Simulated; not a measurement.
# S vacancy in Li₉S₃N: how the atoms around it move

An S vacancy in Li₉S₃N, a crystal with space group Pm3̄m: neutral, in a supercell of 51 atoms. The atoms were relaxed with PBEsol.

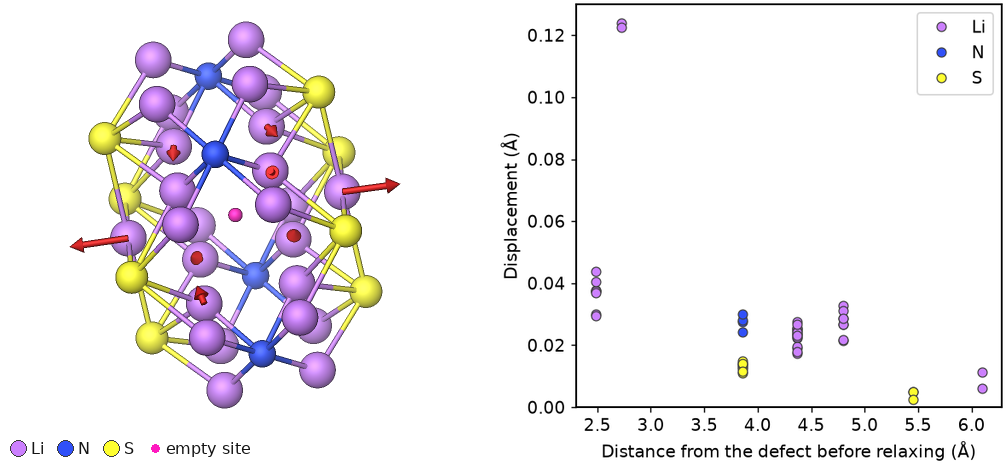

Left: the surroundings of the defect before relaxing, with arrows 12 times as long as the displacements. Right: how far each atom moves.

The nearest neighbours of the empty site are ten Li. Some of them move toward it and others away: Li from 2.48–2.73 Å to 2.45–2.85 Å. The largest displacement is 0.12 Å; beyond 4.7 Å, half the shortest distance between a defect and its periodic image, no atom moves by more than 0.04 Å.

Cost of the run (relaxation of atoms, PBEsol, Li36S11N4, 51 atoms, k-mesh 1×1×1, cutoff 420 eV): 25 s of wall time on 2 threads of Arm Neoverse V2, shared host.
